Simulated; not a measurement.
## Electronic structure of TaNbAg$_{2}$O$_{6}$ in real space

```xyz
10
Lattice="3.9506 0.0000 0.0000 0.0000 3.9506 0.0000 0.0000 0.0000 7.9018" Properties=species:S:1:pos:R:3 pbc="T T T"
Ta    1.9753    1.9753    3.9509
Nb    1.9753    1.9753    0.0000
Ag    0.0000    0.0000    5.9397
Ag    0.0000    0.0000    1.9620
O     1.9753    0.0000    0.0000
O     1.9753    0.0000    3.9509
O     1.9753    1.9753    5.9278
O     1.9753    1.9753    1.9739
O     0.0000    1.9753    0.0000
O     0.0000    1.9753    3.9509
```

Space group P4/mmm; a structure from a database of computed crystals, not necessarily the ambient phase.

Level of theory: DFT PBEsol, scalar-relativistic, plane waves, PAW.

In a PAW calculation such maps are meaningful between the atoms, not at the nuclei.

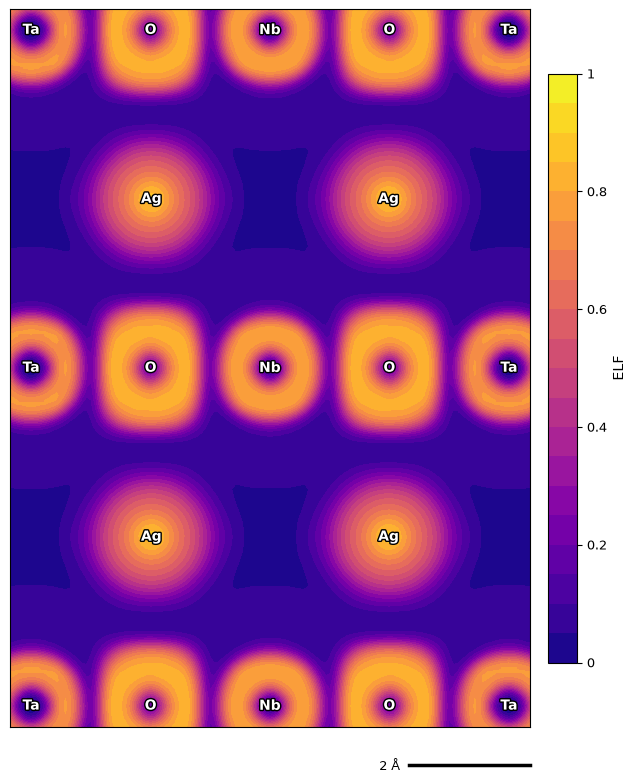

Figure 1. ELF on the (110) plane of the conventional cell.

Question: Read the bonding off the picture.

Answer: The section cuts through Ta, Nb, Ag and O sites.
Nb–O (1.97 Å): the ELF peaks at about 0.85 in the valence shell of O, 0.6 Å from its nucleus, and drops to about 0.25 between the two atoms: no localised pair shows between them.
Ta–O (1.98 Å): the ELF peaks at about 0.85 in the valence shell of O, 0.6 Å from its nucleus, and drops to about 0.20 between the two atoms: no localised pair shows between them.
Ag–O (2.79 Å): the ELF is about 0.05 at the midpoint: no localised pair shows between them.
The features right at Ta, Nb and Ag lie inside the PAW spheres, where the map follows smoothed inner orbitals and isn't to be read closely.

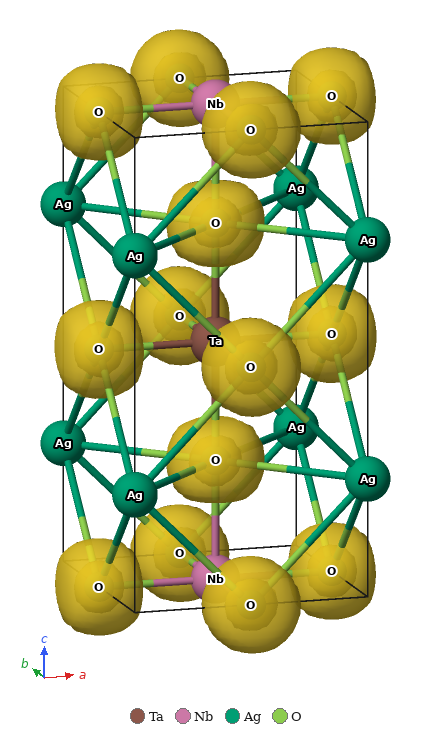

Figure 2. Isosurface of the electron localisation function at 0.75 (yellow), seen slightly off an axis. Only the valence region is drawn (cores and ρ < 0.01 e/Å³ removed). Sticks mark near contacts.

Question: What do the ELF domains correspond to?

Answer: The ELF exceeds this value in six regions wrapped around O (the valence shell of each), counted in one cell of 10 atoms. Regions shared between cells count once.

Question: Does the calculation give a band gap?

Answer: It is gapped, with a Kohn–Sham gap of 1.5 eV on the k-point mesh (the band edges may lie off the mesh, which would make the gap smaller).

Timing: the PBEsol single point behind this (10 atoms in its input) took 14 s on 2 threads of Arm Neoverse V1, with a peak memory of 0.58 GiB. Launch command: `dft run input.yaml --threads 2 --pin off --max-ram 5120MiB --backend cpu --events-out ev --progress --plain --runs-dir out`. The host was shared, and the program was a development build.
